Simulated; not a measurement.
# How the lattice of Sc takes up heat

Sc (space group P6₃/mmc, No. 194); a = 3.278 Å and c = 5.080 Å. The phonons behind the curve were computed with PBEsol from force constants that density-functional perturbation theory gave on 3 × 3 × 2 wavevectors (a plane-wave cutoff of 420 eV and 15 × 15 × 8 k-points), at the computed lattice constants.

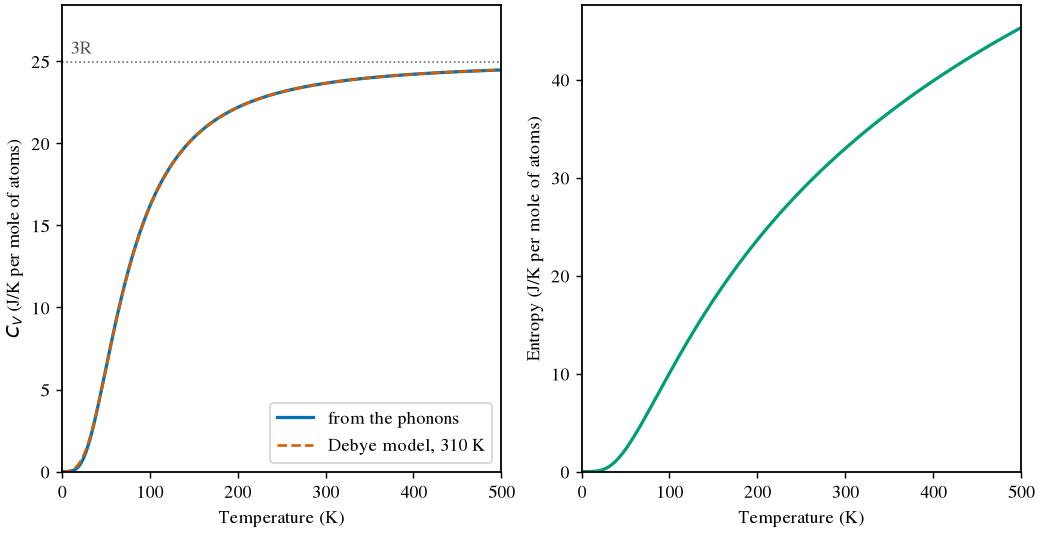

At 300 K the heat capacity is 23.7 J/K per mole of atoms, 95 % of the classical 3R = 24.9. It passes half of the classical value at 77 K. The highest phonon frequency is 236 cm⁻¹, which corresponds to 339 K: far below that temperature the stiffest modes are hardly excited. The dashed line is a Debye model with 310 K, taken from the second moment of the spectrum. It departs most near 25 K, where it is 0.2 J/K higher than the sum over the computed modes. The vibrational entropy at 300 K is 33.0 J/K per mole of atoms. All of this is harmonic, at constant volume.

The run (DFPT phonons, PBEsol, Sc, 2 atoms, k-mesh 15×15×8, cutoff 420 eV, q-mesh 3×3×2) took 60 s on 8 threads of Arm Neoverse V1, shared host.
